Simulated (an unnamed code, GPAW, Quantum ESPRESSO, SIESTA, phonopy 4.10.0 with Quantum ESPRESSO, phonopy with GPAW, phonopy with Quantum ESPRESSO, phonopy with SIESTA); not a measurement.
**NaI (Fm-3m): modes at Γ in several programs**

Aim: the zone-centre modes of NaI (Fm-3m) from the forces on displaced atoms, in more than one program.

Calculated with Quantum ESPRESSO 7.5; DFT LDA, plane waves, GBRV ultrasoft pseudopotentials (first level).

## 1. The starting structure

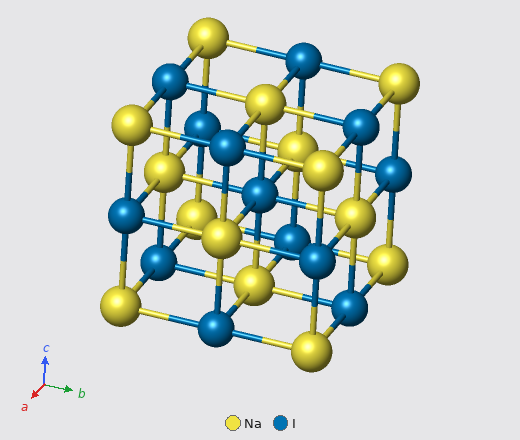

Start, viewed from a free direction; sodium yellow, iodine blue. This picture shows the conventional cell, with its axes. Some periodic images of atoms are drawn too.

## 2. A probe with smearing

A cheap run with smearing and empty bands tells whether the crystal has a gap, which sets the smearing width and the k meshes later on.

This step: DFT LDA, scalar-relativistic, plane waves, PAW; PAW set soft_1 (unnamed code).

The input, input.yaml:

```yaml
crystal:
  lattice:
    - [0.0, 3.2364, 3.2364]
    - [3.2364, 0.0, 3.2364]
    - [3.2364, 3.2364, 0.0]
  atoms:
    - { symbol: Na, position: [0.0, 0.0, 0.0] }
    - { symbol: I, position: [0.5, 0.5, 0.5] }
kpoints:
  mp_grid: { grid: [6, 6, 6] }
hamiltonian:
  xc: lda
  pseudopotentials: { kind: paw, paw: { folder: soft_1 }, xc_functional: pbe }
scf:
  occupations: { method: gaussian, width: 0.1 }
output:
  forces: true
  stress: true
  eigenvalues: true
```

Launch:

```sh
$ dft run input.yaml --threads 4 --pin off --max-ram 9216MiB --backend cpu --events-out ev --progress --plain --runs-dir out
```

Numbers of over 12 decimals in the logs are rounded to 6 here.

What it wrote:

```text
Engine: dft, x86_64-unknown-linux-gnu
Pseudopotentials: kind: paw
Pseudopotential: Na, paw, valence charge 9, recommended cutoff 420 eV (normal), soft_1/Na.paw
Pseudopotential: I, paw, valence charge 17, recommended cutoff 420 eV (normal), soft_1/I.paw
Functional definition: SPW92
  exchange = slater_x
  correlation = pw_c
Crystal: 2 atoms, lattice volume = 67.798 Å³
Basis set: ecut = 420 eV, 1363 PW (Γ)
Bands: 17, of which v1, the nominal top of the filled ones, is band 13 counted from 1 (12 counted from 0)
Symmetry: 48 space group operations
Space group: Fm-3m (ITA 225), of the structure as read, at distance tolerance 4.1e-5 Å
k-points: 16 of 216
Non-local potential: Na, projectors of the file, l = 0: 3, l = 1: 2, l = 2: 1
Non-local potential: I, projectors of the file, l = 0: 2, l = 1: 2, l = 2: 2, l = 3: 1
PAW form: soft (Blöchl's): semilocal exchange-correlation on the pseudo side does not see the compensation charge
[...]
E_ewald      = -2257.850118
  E_core_change = 0.922081  (= ΣΔE_core)
  E_smearing   = -0.000000  (= −TS)
  E_closure    = -0.000000  (closes the sum)
  Σ components = -8825.055883   (vs F -8825.055883, Δ=0.00e0)
--- Forces (eV/Å), atoms counted from 1 ---
  atom   1  Na    -0.00000000     0.00000000    -0.00000000
  atom   2  I      0.00000000    -0.00000000     0.00000000
  max |Σ_I F_I| component: 4.33e-29 eV/Å
--- Stress (GPa, compression-positive) ---
       -1.637474      -0.000000       0.000000
        0.000000      -1.637474      -0.000000
       -0.000000      -0.000000      -1.637474
  P = ⅓ Tr σ = -1.6375 GPa (-16.375 kbar)
--- Band table (eV; the first three rows and the last of 16) ---
  k-point 0: bands = [... 9 lower, -8.3327, 2.7914, 2.7914, 2.7914, 6.1245, 10.6300, 10.6300, 10.6300]
  k-point 1: bands = [... 9 lower, -8.2593, 2.0226, 2.7150, 2.7150, 6.9668, 10.1018, 10.8139, 10.8139]
  k-point 2: bands = [... 9 lower, -8.1038, 0.9741, 2.5725, 2.5725, 7.6534, 10.3679, 10.3679, 10.5838]
  k-point 15: bands = [... 9 lower, -7.9386, 1.0794, 1.6578, 1.8770, 7.9476, 9.1448, 11.1895, 11.2252]
[key lines of the parts left out:]
SCF converged after 7 iterations
Free energy (F): -8825.055883 eV
Fermi energy:    4.459588 eV
```

It took 2.7 s on 4 threads of Intel Xeon at 2.50GHz (Skylake/Cascade Lake), shared host; peak memory 0.32 GiB.

Worked out from the results:

- pressure: -1.637 GPa
- gap on the k-mesh: 3.333 eV
- volume per atom: 33.90 Å³

A gap of 3.3 eV opens on this mesh, so the crystal is taken as an insulator; the start stands at -1.6 GPa.

## 3. The level's own cell, Quantum ESPRESSO LDA

A level has its own equilibrium cell, which is sought here; levels that aren't relaxed below take the first one's cell. Plane waves with GBRV ultrasoft potentials: the basis doesn't move with the atoms and converges with the cutoff.

This step: DFT LDA, plane waves, GBRV ultrasoft pseudopotentials (Quantum ESPRESSO 7.5).

The input, relax.py:

```python
import os
import numpy as np
from ase.io import read, write
from ase.calculators.espresso import Espresso, EspressoProfile
from ase.constraints import FixSymmetry
from ase.optimize import BFGS
from ase.filters import FrechetCellFilter

def calculator(label):
    return Espresso(profile=EspressoProfile(command='mpirun -n 4 pw.x -nk 4', pseudo_dir=os.path.abspath('pseudo')), directory=label,
                    pseudopotentials={'Na': 'Na.upf', 'I': 'I.upf'}, kpts=(6, 6, 6),
                    input_data=dict(ecutwfc=61.0, ecutrho=366.0, occupations='smearing', smearing='gaussian', degauss=0.002, conv_thr=1e-10,
                                    mixing_beta=0.7, electron_maxstep=200, tprnfor=True, tstress=True))

atoms = read('POSCAR')
atoms.set_constraint(FixSymmetry(atoms, symprec=1e-3))
atoms.calc = calculator('relax')
opt = BFGS(FrechetCellFilter(atoms), trajectory='relax.traj')
if not opt.run(fmax=0.002, steps=80):
    raise RuntimeError('relaxation not converged')
print('cell', atoms.cell.cellpar().round(4), 'volume per atom', round(atoms.get_volume() / len(atoms), 4))
```

The input, POSCAR:

```
Na I 
 1.0000000000000000
     0.0000000000000000    3.2364000000000002    3.2364000000000002
     3.2364000000000002    0.0000000000000000    3.2364000000000002
     3.2364000000000002    3.2364000000000002    0.0000000000000000
 Na  I  
   1   1
Direct
  0.0000000000000000  0.0000000000000000 -0.0000000000000000
  0.5000000000000000  0.5000000000000000  0.4999999999999999
```

Launch:

```sh
$ python relax.py
```

What it wrote:

```text
[clock times left out]
Step          Energy          fmax
BFGS:    0    -2177.019951        0.343304
BFGS:    1    -2177.024814        0.321014
BFGS:    2    -2177.053593        0.061111
BFGS:    3    -2177.054585        0.008056
BFGS:    4    -2177.054590        0.000113
cell [ 4.4294  4.4294  4.4294 60.     60.     60.    ] volume per atom 30.7242
```

Step by step:

| step | energy less that of the first step (eV) | volume (Å³) |
| --- | --- | --- |
| 1 | 0.0000 | 67.80 |
| 2 | -0.0049 | 67.30 |
| 3 | -0.0336 | 60.54 |
| 4 | -0.0346 | 61.57 |
| 5 | -0.0346 | 61.45 |

| conventional cell, symmetrised | before | after | change |
| --- | --- | --- | --- |
| a (Å) | 6.473 | 6.264 | -3.2 % |
| b (Å) | 6.473 | 6.264 | -3.2 % |
| c (Å) | 6.473 | 6.264 | -3.2 % |
| volume (Å³/atom) | 33.90 | 30.72 | -9.4 % |

The relaxed structure:

```
CELL_PARAMETERS angstrom
0.00000 3.13204 3.13204
3.13204 0.00000 3.13204
3.13204 3.13204 0.00000
ATOMIC_POSITIONS crystal
Na 0.00000 0.00000 0.00000
I 0.50000 0.50000 0.50000
```

Worked out from the results:

```
volume per atom : 30.72 Å³
```

The cutoff is raised for this step, since the stress converges more slowly than the forces and a low one would shrink the cell.

## 4. Displaced cells, Quantum ESPRESSO LDA (own cell)

At the zone centre all cells move alike, so single atoms of the unit cell are moved, by 0.02 Å along the few directions that symmetry leaves unlike.

The input, forces.py:

```python
import os
import numpy as np
from ase.io import read, write
from ase.calculators.espresso import Espresso, EspressoProfile
from glob import glob

def calculator(label):
    return Espresso(profile=EspressoProfile(command='mpirun -n 4 pw.x -nk 4', pseudo_dir=os.path.abspath('pseudo')), directory=label,
                    pseudopotentials={'Na': 'Na.upf', 'I': 'I.upf'}, kpts=(6, 6, 6),
                    input_data=dict(ecutwfc=45.0, ecutrho=270.0, occupations='smearing', smearing='gaussian', degauss=0.002, conv_thr=1e-10,
                                    mixing_beta=0.7, electron_maxstep=200, tprnfor=True, tstress=False))

forces = []
for name in sorted(glob('POSCAR-*')):
    atoms = read(name, format='vasp')
    atoms.calc = calculator(name.replace('POSCAR', 'disp'))
    forces.append(atoms.get_forces())
    print(name, 'energy', round(atoms.get_potential_energy(), 6), 'eV  largest force', round(float(abs(forces[-1]).max()), 5), 'eV/A', flush=True)
np.save('forces.npy', np.array(forces))
```

The input, POSCAR:

```
Na I 
 1.0000000000000000
     0.0000000000000000    3.1320380999999986    3.1320380999999982
     3.1320380999999977    0.0000000000000000    3.1320380999999977
     3.1320380999999986    3.1320380999999990    0.0000000000000000
 Na  I  
   1   1
Direct
  0.0000000000000000  0.0000000000000000 -0.0000000000000000
  0.5000000000000001  0.4999999999999999  0.5000000000000000
```

The input, displace.py:

```python
import phonopy
from phonopy.interface.calculator import read_crystal_structure, write_supercells_with_displacements

cell, info = read_crystal_structure('POSCAR', interface_mode='vasp')
ph = phonopy.Phonopy(cell, supercell_matrix=[1, 1, 1], primitive_matrix='P')
ph.generate_displacements(distance=0.02)
write_supercells_with_displacements('vasp', ph.supercell, ph.supercells_with_displacements)
ph.save('phonopy_disp.yaml')
print(len(ph.supercells_with_displacements), 'displaced supercells of', len(ph.supercell), 'atoms')
```

Launch:

```sh
$ python displace.py
$ python forces.py
```

What it wrote:

```text
POSCAR-001 energy -2177.052497 eV  largest force 0.01748 eV/A
POSCAR-002 energy -2177.052409 eV  largest force 0.01753 eV/A
```

Hardware: 4 MPI ranks.

The largest force component is 0.018 eV/Å. The forces are taken at 45 Ry, well under the cutoff of the relaxation, so they carry a larger basis error.

## 5. From forces to phonons, Quantum ESPRESSO LDA (own cell)

Forces over shifts give the constants, symmetry fills in the rest, and the drift of the forces is removed so that the acoustic modes vanish at Γ.

The input, phonons.py:

```python
import numpy as np
import phonopy

ph = phonopy.load('phonopy_disp.yaml', produce_fc=False, is_nac=False)
f = np.load('forces.npy')
ph.forces = f - f.mean(axis=1, keepdims=True)
ph.produce_force_constants()
ph.symmetrize_force_constants()
ph.run_qpoints([[0, 0, 0]])
print('THz', np.round(ph.qpoints.frequencies[0], 3))
ph.set_irreps([0, 0, 0], degeneracy_tolerance=0.05)
ph.show_irreps()
```

Launch:

```sh
$ python phonons.py
```

What it wrote:

```text
THz [-0.     0.     0.     3.942  3.942  3.942]

-------------------------------
  Irreducible representations
-------------------------------
q-point: [0. 0. 0.]
Point group: m-3m
Point group at q-point: m-3m

Original rotation matrices:

     1         2         3         4         5         6
 --------  --------  --------  --------  --------  --------
  1  0  0  -1  0  0   1  1  1  -1 -1 -1   0  1  0   0 -1  0
  0  1  0   0 -1  0   0  0 -1   0  0  1   1  0  0  -1  0  0
  0  0  1   0  0 -1  -1  0  0   1  0  0  -1 -1 -1   1  1  1

     7         8         9        10        11        12
 --------  --------  --------  --------  --------  --------
  0  0 -1   0  0  1  -1 -1 -1   1  1  1   0 -1  0   0  1  0
  1  1  1  -1 -1 -1   0  0  1   0  0 -1  -1  0  0   1  0  0
  0 -1  0   0  1  0   0  1  0   0 -1  0   0  0 -1   0  0  1

    13        14        15        16        17        18
 --------  --------  --------  --------  --------  --------
  0  0  1   0  0 -1  -1  0  0   1  0  0   0  0  1   0  0 -1
 -1 -1 -1   1  1  1   0 -1  0   0  1  0   1  0  0  -1  0  0
  1  0  0  -1  0  0   1  1  1  -1 -1 -1   0  1  0   0 -1  0

    19        20        21        22        23        24
 --------  --------  --------  --------  --------  --------
 -1  0  0   1  0  0  -1 -1 -1   1  1  1   0 -1  0   0  1  0
  1  1  1  -1 -1 -1   0  1  0   0 -1  0   0  0 -1   0  0  1
  0  0 -1   0  0  1   1  0  0  -1  0  0   1  1  1  -1 -1 -1

    25        26        27        28        29        30
 --------  --------  --------  --------  --------  --------
  0  1  0   0 -1  0   0  0 -1   0  0  1   1  0  0  -1  0  0
 -1 -1 -1   1  1  1   0 -1  0   0  1  0   0  0  1   0  0 -1
  0  0  1   0  0 -1  -1  0  0   1  0  0  -1 -1 -1   1  1  1

    31        32        33        34        35        36
 --------  --------  --------  --------  --------  --------
  1  1  1  -1 -1 -1   0  1  0   0 -1  0   0  0 -1   0  0  1
[...]
37        38        39        40        41        42
 --------  --------  --------  --------  --------  --------
[...]
43        44        45        46        47        48
 --------  --------  --------  --------  --------  --------
[...]
Transformation matrix:

 0.000  0.500  0.500
 0.500  0.000  0.500
 0.500  0.500  0.000

Rotation matrices after transformation matrix:

     E         i        C4        S4       C4^2       sgh
 --------  --------  --------  --------  --------  --------
[...]
C4        S4       C4^2       sgh       C2        sgd
 --------  --------  --------  --------  --------  --------
[...]
C4^2       sgh       C2        sgd       C3        S6
 --------  --------  --------  --------  --------  --------
[...]
C2        sgd       C3        S6        C4        S4
 --------  --------  --------  --------  --------  --------
[...]
C3        S6        C2        sgd       C3        S6
 --------  --------  --------  --------  --------  --------
[...]
C4        S4        C3        S6        C4        S4
 --------  --------  --------  --------  --------  --------
[...]
0  1  0   0 -1  0   0  0  1   0  0 -1   0  0  1   0  0 -1
  1  0  0  -1  0  0   1  0  0  -1  0  0   0 -1  0   0  1  0

    C3        S6        C2        sgd       C3        S6
 --------  --------  --------  --------  --------  --------
  0 -1  0   0  1  0  -1  0  0   1  0  0   0 -1  0   0  1  0
  0  0  1   0  0 -1   0  0  1   0  0 -1   0  0 -1   0  0  1
 -1  0  0   1  0  0   0  1  0   0 -1  0   1  0  0  -1  0  0

    C2        sgd       C3        S6        C4        S4
 --------  --------  --------  --------  --------  --------
 -1  0  0   1  0  0   0  1  0   0 -1  0   1  0  0  -1  0  0
  0  0 -1   0  0  1   0  0 -1   0  0  1   0  0 -1   0  0  1
  0 -1  0   0  1  0  -1  0  0   1  0  0   0  1  0   0 -1  0

Character table:

  1 (  -0.000): T1u
    ( 3,   0.0) ( 3, 180.0) ( 1,   0.0) ( 1, 180.0) ( 1, 180.0) ( 1,   0.0)
    ( 1,   0.0) ( 1, 180.0) ( 1, 180.0) ( 1,   0.0) ( 1, 180.0) ( 1,   0.0)
    ( 1, 180.0) ( 1,   0.0) ( 1, 180.0) ( 1,   0.0) ( 0,   0.0) ( 0,   0.0)
    ( 1, 180.0) ( 1,   0.0) ( 0,   0.0) ( 0,   0.0) ( 1,   0.0) ( 1, 180.0)
    ( 0,   0.0) ( 0,   0.0) ( 1, 180.0) ( 1,   0.0) ( 0,   0.0) ( 0,   0.0)
    ( 1,   0.0) ( 1, 180.0) ( 0,   0.0) ( 0,   0.0) ( 1,   0.0) ( 1, 180.0)
    ( 0,   0.0) ( 0,   0.0) ( 1, 180.0) ( 1,   0.0) ( 0,   0.0) ( 0,   0.0)
    ( 1, 180.0) ( 1,   0.0) ( 0,   0.0) ( 0,   0.0) ( 1,   0.0) ( 1, 180.0)

  4 (   3.942): T1u
    ( 3,   0.0) ( 3, 180.0) ( 1,   0.0) ( 1, 180.0) ( 1, 180.0) ( 1,   0.0)
    ( 1,   0.0) ( 1, 180.0) ( 1, 180.0) ( 1,   0.0) ( 1, 180.0) ( 1,   0.0)
    ( 1, 180.0) ( 1,   0.0) ( 1, 180.0) ( 1,   0.0) ( 0,   0.0) ( 0,   0.0)
    ( 1, 180.0) ( 1,   0.0) ( 0,   0.0) ( 0,   0.0) ( 1,   0.0) ( 1, 180.0)
    ( 0,   0.0) ( 0,   0.0) ( 1, 180.0) ( 1,   0.0) ( 0,   0.0) ( 0,   0.0)
    ( 1,   0.0) ( 1, 180.0) ( 0,   0.0) ( 0,   0.0) ( 1,   0.0) ( 1, 180.0)
    ( 0,   0.0) ( 0,   0.0) ( 1, 180.0) ( 1,   0.0) ( 0,   0.0) ( 0,   0.0)
    ( 1, 180.0) ( 1,   0.0) ( 0,   0.0) ( 0,   0.0) ( 1,   0.0) ( 1, 180.0)
```

Worked out from the results:

```yaml
highest_optical_zone_centre_mode_no_lo_to_term: 131.5 cm⁻¹
lowest_optical_zone_centre_mode: 131.5 cm⁻¹
```

No LO-TO term; unit eigenvectors of the mass-weighted matrix. The modes at Γ (shares of kinetic energy by element, %):

| mode | frequency (cm⁻¹) | symmetry | Na % | I % |
| --- | --- | --- | --- | --- |
| 1 | 0.0 | T1u | 15 | 85 |
| 2 | 0.0 | T1u | 15 | 85 |
| 3 | 0.0 | T1u | 15 | 85 |
| 4 | 131.5 | T1u | 85 | 15 |
| 5 | 131.5 | T1u | 85 | 15 |
| 6 | 131.5 | T1u | 85 | 15 |

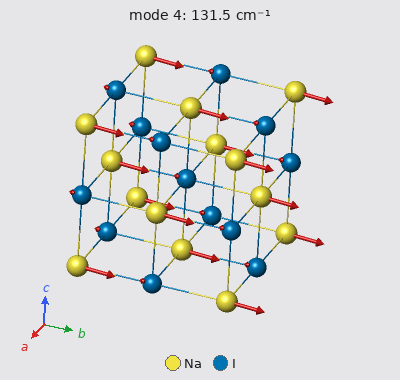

Displacement patterns of mode 4 at Γ; arrows are exaggerated. Some periodic images of atoms are drawn too.

The lowest optical mode at Γ lies at 132 cm⁻¹.

## 6. The level's own cell, GPAW LDA

A level has its own equilibrium cell, which is sought here; levels that aren't relaxed below take the first one's cell. Plane waves don't move with the atoms and converge with the cutoff; the PAW setups add fixed atomic parts.

This step: DFT LDA, scalar-relativistic, plane waves, GPAW PAW setups (GPAW 26.7.0).

The input, relax.py:

```python
import os
import numpy as np
from ase.io import read, write
from gpaw import GPAW, PW, FermiDirac
from ase.constraints import FixSymmetry
from ase.optimize import BFGS
from ase.filters import FrechetCellFilter

def calculator(label):
    return GPAW(mode=PW(850), xc='LDA', kpts={'size': (6, 6, 6), 'gamma': True}, occupations=FermiDirac(0.01),
                convergence={'forces': 1e-4, 'density': 1e-7}, maxiter=200, txt=label + '.txt')

atoms = read('POSCAR')
atoms.set_constraint(FixSymmetry(atoms, symprec=1e-3))
atoms.calc = calculator('relax')
opt = BFGS(FrechetCellFilter(atoms), trajectory='relax.traj')
if not opt.run(fmax=0.002, steps=80):
    raise RuntimeError('relaxation not converged')
print('cell', atoms.cell.cellpar().round(4), 'volume per atom', round(atoms.get_volume() / len(atoms), 4))
```

POSCAR is that of step 4.

Launch:

```sh
$ mpirun -n 4 gpaw python relax.py
```

What it wrote:

```text
[clock times left out]
Step          Energy          fmax
BFGS:    0       -6.029677        0.005082
BFGS:    1       -6.029678        0.004646
BFGS:    2       -6.029683        0.000013
cell [ 4.4312  4.4312  4.4312 60.     60.     60.    ] volume per atom 30.7632
cell [ 4.4312  4.4312  4.4312 60.     60.     60.    ] volume per atom 30.7632
cell [ 4.4312  4.4312  4.4312 60.     60.     60.    ] volume per atom 30.7632
cell [ 4.4312  4.4312  4.4312 60.     60.     60.    ] volume per atom 30.7632
```

Little changed from the start: no atom moved by 0.005 Å and no cell edge by 0.1 %.

Worked out from the results:

- volume per atom: 30.76 Å³

Its volume is 0.1 % above that of the first level. The cutoff is raised for this step, since the stress converges more slowly than the forces and a low one would shrink the cell.

## 7. Forces on displaced atoms, GPAW LDA (own cell)

The input, forces.py:

```python
import os
import numpy as np
from ase.io import read, write
from gpaw import GPAW, PW, FermiDirac
from glob import glob
from ase.parallel import parprint, world

def calculator(label):
    return GPAW(mode=PW(650), xc='LDA', kpts={'size': (6, 6, 6), 'gamma': True}, occupations=FermiDirac(0.01),
                convergence={'forces': 1e-4, 'density': 1e-7}, maxiter=200, txt=label + '.txt')

forces = []
for name in sorted(glob('POSCAR-*')):
    atoms = read(name, format='vasp')
    atoms.calc = calculator(name.replace('POSCAR', 'disp'))
    forces.append(atoms.get_forces())
    parprint(name, 'energy', round(atoms.get_potential_energy(), 6), 'eV  largest force', round(float(abs(forces[-1]).max()), 5), 'eV/A', flush=True)
if world.rank == 0:
    np.save('forces.npy', np.array(forces))
```

The input, POSCAR:

```
Na I 
 1.0000000000000000
     0.0000000000000000    3.1333622000000050    3.1333622000000001
     3.1333622000000019    0.0000000000000000    3.1333622000000005
     3.1333622000000019    3.1333622000000059    0.0000000000000000
 Na  I  
   1   1
Direct
  0.0000000000000000  0.0000000000000000 -0.0000000000000000
  0.5000000000000001  0.5000000000000001  0.4999999999999999
```

displace.py is that of step 4.

Launch:

```sh
$ python displace.py
$ mpirun -n 4 gpaw python forces.py
```

What it wrote:

```text
POSCAR-001 energy -6.029183 eV  largest force 0.01723 eV/A
POSCAR-002 energy -6.029183 eV  largest force 0.01723 eV/A
```

Worked out from the results:

```yaml
net_force_left_over_by_displaced_cell: 0, 0 eV/Å
```

The largest force component is 0.017 eV/Å. The forces are taken at 650 eV, well under the cutoff of the relaxation, so they carry a larger basis error.

(Continued in part 2 of 2.)

[Host names and launcher messages were left out of these logs when they were recorded.]

[Logs are printed without paths, hosts, clocks, repeated set-up lines and the standing remarks that a program may print on its own settings, such as how far it seeks lower states.]

[Hosts, paths, dates, database ids (printed as entryN), source tags and the programs' standing remarks are cut or masked in the printed files.]
